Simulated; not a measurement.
# HfS2 (P-3m1): from the cell to its phonons, part 2 of 2

Aim: the vibrations of HfS2 (P-3m1), their spectra, and whether the structure is stable.

DFT PBEsol, scalar-relativistic, plane waves, PAW; PAW set soft_1.

So far: Set-up; Relaxation. The relaxed cell has a = 3.593, c = 5.949 Å (conventional setting).

## Step 3: Relaxing to small forces for the phonons

Phonons need a cell at rest on their own settings, so the relaxation is repeated with tight tolerances on forces and stress on the k mesh and occupations of the first response run.

Contents of input.yaml:

```yaml
crystal:
  lattice:
    - [3.5930115901, 0.0, 0.0]
    - [-1.796505795, 3.1116393131, 0.0]
    - [0.0, 0.0, 5.9486465202]
  atoms:
    - { symbol: Hf, position: [0.0, 0.0, 0.0] }
    - { symbol: S, position: [0.6666666667, 0.3333333333, 0.7563581211] }
    - { symbol: S, position: [0.3333333333, 0.6666666667, 0.2436418789] }
kpoints:
  mp_grid: { grid: [9, 9, 4] }
hamiltonian:
  xc: pbesol
  pseudopotentials: { kind: paw, paw: { folder: soft_1 }, xc_functional: pbe }
scf:
  occupations: { method: fixed }
output:
  forces: true
  stress: true
  eigenvalues: true
  write_density: true
  write_potential: true
  elf: true
  volumetric_format: npy
relax:
  adjacent_minimum: "off"
  f_tol: 0.001
  max_steps: 60
  cell: { stress_tol: 0.01 }
```

On the command line:

```sh
$ dft run input.yaml --threads 4 --pin off --max-ram 15360MiB --backend cpu --events-out ev --progress --plain --runs-dir out
```

Numbers of over 12 decimals in the logs are rounded to 6 here.

The program printed:

```text
[...]
Crystal: 3 atoms, lattice volume = 66.507 Å³
Basis set: ecut = 420 eV, 1291 PW (Γ), exchange–correlation on 50×50×80 points (8 copies of the dense FFT grid, shifted against one another)
Bands: 23, of which v1, the nominal top of the filled ones, is band 19 counted from 1 (18 counted from 0)
Symmetry: 12 space group operations
[...]
k-points: 43 of 324
[...]
--- Relaxed structure (3 steps of the walk, 3 accepted, 1 SCFs on fresh bases) ---
[...]
cell:  # Å, volume = 66.4915 Å³
    - [3.593152, -2.8868562149649552e-11, 0]
    - [-1.796576, 3.111761, 0]
    - [0, 0, 5.946814]
  atoms:
    - { symbol: Hf, position: [0, 0, 0.0] }
    - { symbol: S, position: [0.666667, 0.333333, 0.756318] }
    - { symbol: S, position: [0.333333, 0.666667, 0.243682] }
[key lines of the parts left out:]
SCF converged after 10 iterations
Free energy (F): -17373.347930 eV
Fermi energy:    8.439659 eV
P = ⅓ Tr σ = -0.0004 GPa (-0.004 kbar)
```

Wall time 6.1 s (4 threads of Arm Neoverse V1, shared host); peak memory 0.4 GiB; 19 s of CPU time.

Little changed from the start: no atom moved by 0.005 Å and no cell edge by 0.1 %.

This step gave:

* pressure: -4.40e-4 GPa
* gap on the k-mesh: 0.9617 eV
* volume per atom: 22.16 Å³
* direct gap on mesh: 1.821 eV

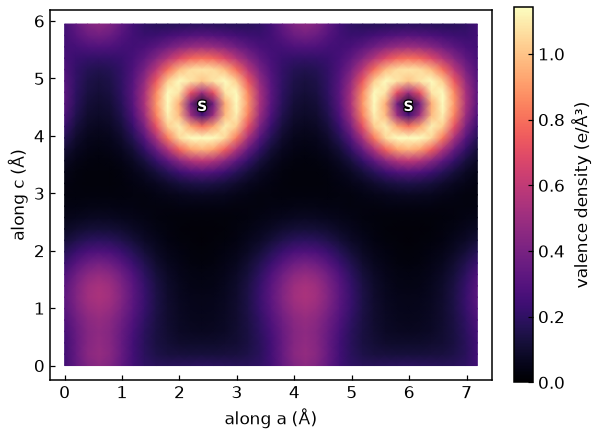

Valence density in the ac plane at fractional y = 0.333, with atoms of S within 0.2 Å of it. It is the smooth field of the valence electrons, not physical close to the nuclei.

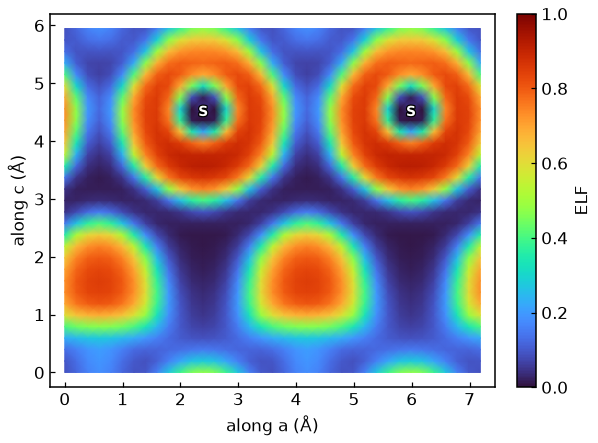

ELF in the ac plane at fractional y = 0.333, with atoms of S within 0.2 Å of it. It is the smooth field of the valence electrons, not physical close to the nuclei.

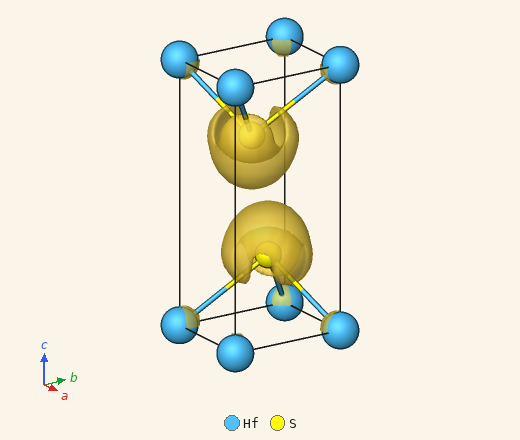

Surface of ELF = 0.84. Bonds to atoms that aren't drawn are left out.

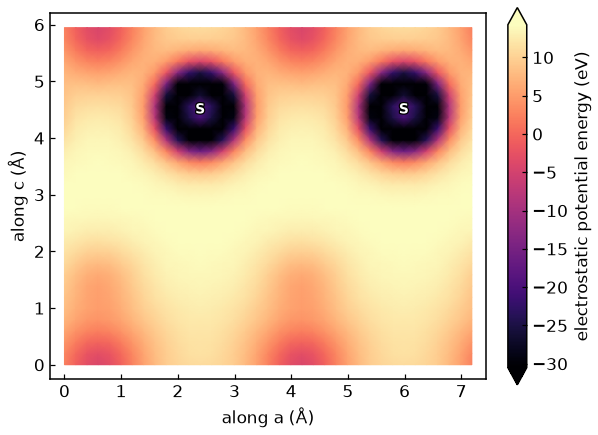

Electrostatic potential energy in the ac plane at fractional y = 0.333, with atoms of S within 0.2 Å of it. With pseudopotentials it is smooth inside the atoms' cores, unlike the true potential.

The largest force component left is 0.36 meV/Å and the pressure is 0.000 GPa, within the tolerances set. The cell now holds 22.16 Å³/atom.

## Step 4: Zone-centre response

The zone centre is the only wavevector solved here; it holds the modes that light can see, as far as symmetry allows. The response to a homogeneous field gives the Born charges and the dielectric tensor.

input.yaml, the sections that differ from step 3:

```yaml
crystal:
  lattice:
    - [3.5931522557, 0.0, 0.0]
    - [-1.7965761278, 3.1117611331, 0.0]
    - [0.0, 0.0, 5.9468138358]
  atoms:
    - { symbol: Hf, position: [0.0, 0.0, 0.0] }
    - { symbol: S, position: [0.6666666667, 0.3333333333, 0.7563176825] }
    - { symbol: S, position: [0.3333333333, 0.6666666667, 0.2436823175] }
output:
  eigenvalues: true
phonons:
  method: dfpt
  dielectric: true
  rigid_motions: translations
# kpoints, hamiltonian, scf: as in step 3
# relax: removed
```

The program printed:

```text
[...]
Crystal: 3 atoms, lattice volume = 66.492 Å³
Basis set: ecut = 420 eV, 1291 PW (Γ), exchange–correlation on 50×50×80 points (8 copies of the dense FFT grid, shifted against one another)
Bands: 23, of which v1, the nominal top of the filled ones, is band 19 counted from 1 (18 counted from 0)
Symmetry: 12 space group operations
k-points: 95 of 324 (irreducible under 2 space group operations, time reversal used)
[...]
SCF iter   1: F=—  HF=-17375.163541 eV  |F-HF|=—  |Δ(HF+E_count)|=         —  Δρ=6.37e-2  dr2=8.47e0  ethr=3.10e-3  ⟨swp⟩=4.8  Hψ=8639  notcnv=0  defer=174
[...]
SCF iter  12: F=-17373.347930 eV  HF=-17373.347930 eV  |F-HF|=7.28e-12  |Δ(HF+E_count)|=  1.31e-10  Δρ=1.86e-7  dr2=2.00e-11  ethr=1.00e-12  ⟨swp⟩=9.8  Hψ=16235  notcnv=0
SCF 1 converged in 12 iterations: F = -17373.347930 eV  dr2 = 2.00e-11
[...]
NSCF: frozen V_eff on 4 k-points
DFPT response loops at Γ: preconditioner auto → Resta (q_TF=auto, 2.485 Å⁻¹)  ε∞=7.9 (no band partly filled); β = 1.00, the filter's whole step (`scf.mixing.beta` (0.50) is not read by the response loops at its default; to damp them type it under 1.00, their step now; it binds the ground state too); Broyden in place of MSR1
── the response to a field inside a basis, on 12×12×6 k-points: an SCF that follows is theirs, and a resumed run solves both again ──
Bands: 20, of which v1, the nominal top of the filled ones, is band 19 counted from 1 (18 counted from 0)
k-points: 234 of 864 (irreducible under 4 space group operations)
[...]
Eigensolver: Dense (234 Hₖ)
SCF iter   1: F=—  HF=-17373.345051 eV  |F-HF|=—  |Δ(HF+E_count)|=         —  Δρ=1.24e-4  dr2=6.07e-6  ethr=1.00e-1
[...]
SCF iter   4: F=-17373.345050 eV  HF=-17373.345050 eV  |F-HF|=4.96e-9  |Δ(HF+E_count)|=   4.80e-8  Δρ=9.80e-6  dr2=2.74e-8  ethr=6.24e-10
SCF 1 converged in 4 iterations: F = -17373.345050 eV  dr2 = 2.74e-8
[...]
WARN: field response: ε∞ stands inside a basis, on 12×12×6 points; the force constants stand on the 9×9×4 k-mesh, whose period is 12.00 times the interband length at k = (0.0000, 0.0000, 0.0000), direct gap 1.941 eV, under 14: take them and everything formed from them as unconverged, and compare with a denser kpoints.mp_grid
SCF converged after 12 iterations
Free energy (F): -17373.347930 eV
[...]
Internal energy: -17373.347930 eV  (E = F + TS)
E sigma→0 (E₀):  -17373.347930 eV
Fermi energy:    8.439658 eV
[...]
--- Band table (eV; the first three rows and the last of 95) ---
  k-point 0: bands = [... 15 lower, 5.6636, 8.4045, 8.4391, 8.4391, 10.3797, 10.3797, 10.9368, 13.8838]
  k-point 1: bands = [... 15 lower, 5.6810, 7.5214, 8.3777, 8.3777, 10.3601, 10.3601, 11.1772, 14.0828]
  k-point 2: bands = [... 15 lower, 5.6989, 6.5687, 8.3175, 8.3175, 10.3404, 10.3404, 11.2844, 14.2951]
  k-point 94: bands = [... 15 lower, 5.8904, 6.1880, 6.3630, 7.2930, 10.9098, 11.0062, 12.5900, 13.7589]
--- Phonons (Γ-DFPT): 4 representative perturbations + reference, on 95 of 324 k-points (Σ response iterations 15) ---
  k mesh reduced under 2 symmetry operations, with k and −k counted as one. Each operation leaves every solved perturbation unchanged. A smaller set is not considered because the run solves the response to a homogeneous field
  ASR residual: 5.864e-5 → 0.000e0 eV/Å²; symmetrization residual: 3.677e-5 eV/Å²
  ASR residual per site (eV/Å²): 5.86e-5 4.43e-5 4.43e-5
  Γ frequencies (cm⁻¹): 0.00 0.00 0.00 150.02 150.02 257.47 257.47 304.60 323.40
  ε∞ (high-frequency dielectric tensor):
       10.859767    -0.000000     0.000000
       -0.000000    10.859767    -0.000000
        0.000000    -0.000000     5.325727
  ε⁰ (static dielectric tensor: ions relaxed, cell fixed):
       43.042352    -0.000000     0.000000
       -0.000000    43.042352    -0.000000
        0.000000    -0.000000     5.902627
  ε⁰ − ε∞ (ionic part):
       32.182585    -0.000000     0.000000
       -0.000000    32.182585    -0.000000
        0.000000    -0.000000     0.576901
  softest optical mode at Γ: 150.02 cm⁻¹; the repairs (sum rule, projections) moved no ω² at Γ by more than (1.78 cm⁻¹)²
  Born effective charges Z* (e; rows j = field, columns β = displacement):
    site 0:
         6.79468   -0.00000    0.00000
        -0.00000    6.79468   -0.00000
         0.00000   -0.00000    1.84712
    site 1:
        -3.39734    0.00000   -0.00000
         0.00000   -3.39734    0.00000
        -0.00000    0.00000   -0.92356
    site 2:
        -3.39734    0.00000   -0.00000
         0.00000   -3.39734    0.00000
        -0.00000    0.00000   -0.92356
  Z* charge neutrality: 4.982e-3 e pre-enforcement
  solved inside a basis spanned on kpoints, on 12×12×6 k-points, its susceptibility summed on 18×18×10: ε∞ is read to err by 3.5e-2, Z* by 5.2e-2 e (field_mesh: kpoints solves on kpoints); Z* is corrected for what the basis lacks
  optical modes at Γ without the LO–TO term, one row a degenerate level:
      ω (cm⁻¹)  modes    IR ((D/Å)²/amu)
        150.02      2            45.1579
        257.47      2             0.0000
        304.60      1             1.6686
        323.40      1             0.0000
  optical modes at Γ + LO–TO along q̂ = [1.0000, 0.0000, 0.0000]:
      ω (cm⁻¹)  modes    IR ((D/Å)²/amu)
        150.02      1            22.5790
        257.47      2             0.0000
        298.66      1            22.5790
        304.60      1             1.6686
        323.40      1             0.0000
  optical modes at Γ + LO–TO along q̂ = [0.0000, 1.0000, 0.0000]:
      ω (cm⁻¹)  modes    IR ((D/Å)²/amu)
        150.02      1            22.5790
        257.47      2             0.0000
        298.66      1            22.5790
        304.60      1             1.6686
        323.40      1             0.0000
  optical modes at Γ + LO–TO along q̂ = [0.0000, 0.0000, 1.0000]:
      ω (cm⁻¹)  modes    IR ((D/Å)²/amu)
        150.02      2            45.1579
        257.47      2             0.0000
        320.67      1             1.6686
        323.40      1             0.0000
```

Elapsed: 2 min, on 4 threads; peak memory 1.3 GiB.

Reading the cycles: dr2 is the Hartree energy of the density residual (eV), the measure of convergence; HF is the Harris–Foulkes estimate of the energy, which meets the free energy F at convergence.

Numbers from this step:

- sum-rule residual before enforcement: 5.86e-5 eV/Å²
- miss of the charge sum rule: 0.004982 e
- estimated error of the dielectric tensor: 0.03468
- estimated error of the Born charges: 0.05204 e
- point group: -3m
- highest optical mode at the zone centre (no LO-TO term): 323.4 cm⁻¹
- lowest optical zone-centre mode: 150.0 cm⁻¹
- mean high-frequency dielectric constant: 9.015
- largest Born charge (third of the trace): 5.145 e
- mean static dielectric constant: 30.66
- top of the zone-centre spectrum with the field: 323.4 cm⁻¹

Without the LO-TO term. Patterns of degenerate modes are one choice out of their space. Modes at Γ, with each element's share of the kinetic energy:

```tsv
mode	frequency (cm⁻¹)	symmetry	Hf %	S %
1	0.0	acoustic	74	26
2	0.0	acoustic	74	26
3	0.0	acoustic	74	26
4	150.0	Eu	26	74
5	150.0	Eu	26	74
6	257.5	Eg	0	100
7	257.5	Eg	0	100
8	304.6	A2u	26	74
9	323.4	A1g	0	100
```

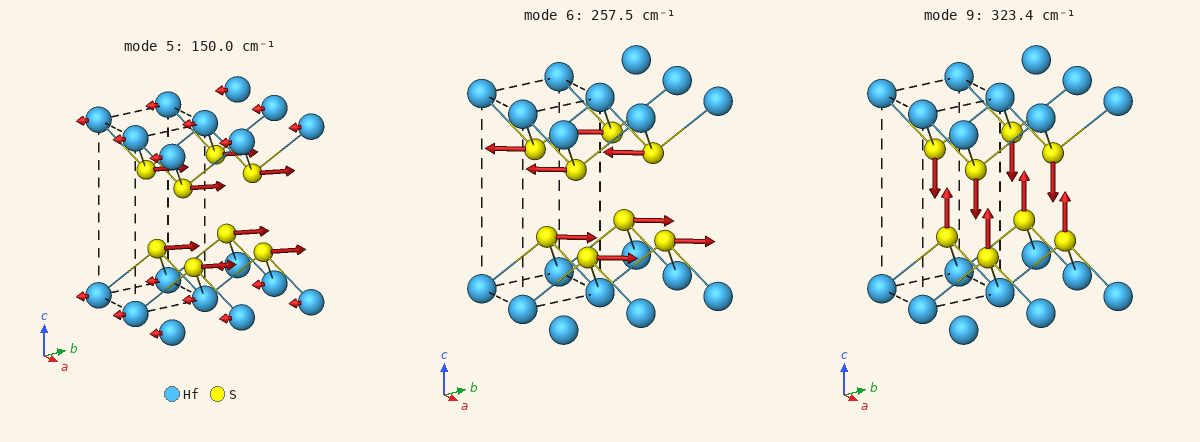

Displacement patterns of modes 5, 6 and 9 at Γ; arrows are exaggerated. Bonds to atoms that aren't drawn are left out. 2×2×1 cells are drawn. Some periodic images of atoms are drawn too.

Optical modes at the zone centre, without and with the macroscopic field of the longitudinal modes; each column is sorted by frequency, so a row need not hold one and the same mode. Modes with and without the field, by row:

```tsv
rank among optical modes	no field (cm⁻¹)	q along (1, 0, 0) (cm⁻¹)	q along (0, 0, 1) (cm⁻¹)
1	150	150	150
2	150	257.5	150
3	257.5	257.5	257.5
4	257.5	298.7	257.5
5	304.6	304.6	320.7
6	323.4	323.4	323.4
```

Born charge (rows field, columns displacement) (e), principal values of the symmetric part by kind of site:

```tsv
atom	atoms with these values	low	middle	high	mean
Hf1	1	1.85	6.79	6.79	5.15
S2	2	-3.40	-3.40	-0.92	-2.57
```

In full for S2:

```
-3.40  0.00  0.00
 0.00 -3.40  0.00
 0.00  0.00 -0.92
```

High-frequency dielectric tensor:

```
10.86  0.00  0.00
 0.00 10.86  0.00
 0.00  0.00  5.33
```

Static dielectric tensor (ions relaxed, fixed cell):

```
43.04  0.00  0.00
 0.00 43.04  0.00
 0.00  0.00  5.90
```

Transverse modes. Infrared lines, with heights relative to the strongest:

```tsv
position (cm⁻¹)	label	relative intensity
150	Eu	100
258	Eg	0.0
305	A2u	3.7
323	A1g	0.0
```

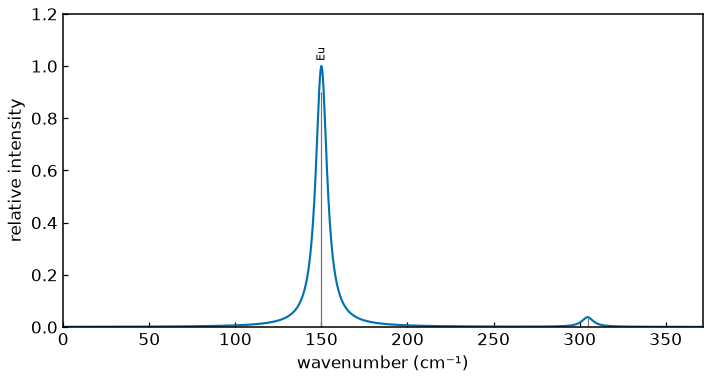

The infrared spectrum, broadened with Lorentzians of width 8 cm⁻¹; bars mark the lines.

Before it was imposed, the acoustic sum rule was missed by 5.9e-5 eV/Å² and the charge sum rule by 0.0050 e. Small misses are needed for a sound result but don't prove that mesh and cutoff are converged. The lowest optical mode is real, 150 cm⁻¹.

The log warns of the k mesh: “the force constants stand on the 9×9×4 k-mesh, whose period is 12.00 times the interband length at k = (0.0000, 0.0000, 0.0000), direct gap 1.941 eV, under 14: take them and everything formed from them as unconverged”.

## Step 5: What came out

```yaml
space_group_after_relaxation_within_0p01_a: P-3m1
volume_per_atom: 22.2 Å³
gap_on_the_k_mesh: 0.962 eV
highest_optical_mode_at_the_zone_centre_no_lo_to_term: 323 cm⁻¹
top_of_the_zone_centre_spectrum_with_the_field: 323 cm⁻¹
lowest_optical_zone_centre_mode: 150 cm⁻¹
mean_high_frequency_dielectric_constant: 9.02
mean_static_dielectric_constant: 30.7
largest_born_charge_third_of_the_trace: 5.15 e
imaginary_modes_at_gamma_the_only_wavevector_solved: none
```

The structure is stable against zone-centre distortions, since no mode there is imaginary; other wavevectors were not solved, so zone-boundary instabilities are untested. Without the field, the optical modes at Γ span 150 to 323 cm⁻¹. No dispersion was computed. The highest mode in this list at Γ, 323.4 cm⁻¹, is mostly motion of S (100 % of the kinetic energy). The macroscopic field leaves the top of the zone-centre spectrum where it is. Lattice motion raises the mean dielectric constant from 9.015 to 30.66. The strongest infrared line is at 150 cm⁻¹. With the field response the log warns that the k mesh is coarse for the force constants too, so the frequencies may not be converged. Spin-orbit coupling is left out, which can matter for the heavy elements here. The PAW files were made for PBE and serve the other functionals too. These are harmonic frequencies at zero temperature: anharmonic shifts, linewidths and thermal expansion are left out.

[Logs are printed without paths, hosts, clocks, repeated set-up lines and the standing remarks that a program may print on its own settings, such as how far it seeks lower states.]

[Hosts, paths, dates, database ids (printed as entryN), source tags and the programs' standing remarks are cut or masked in the printed files.]
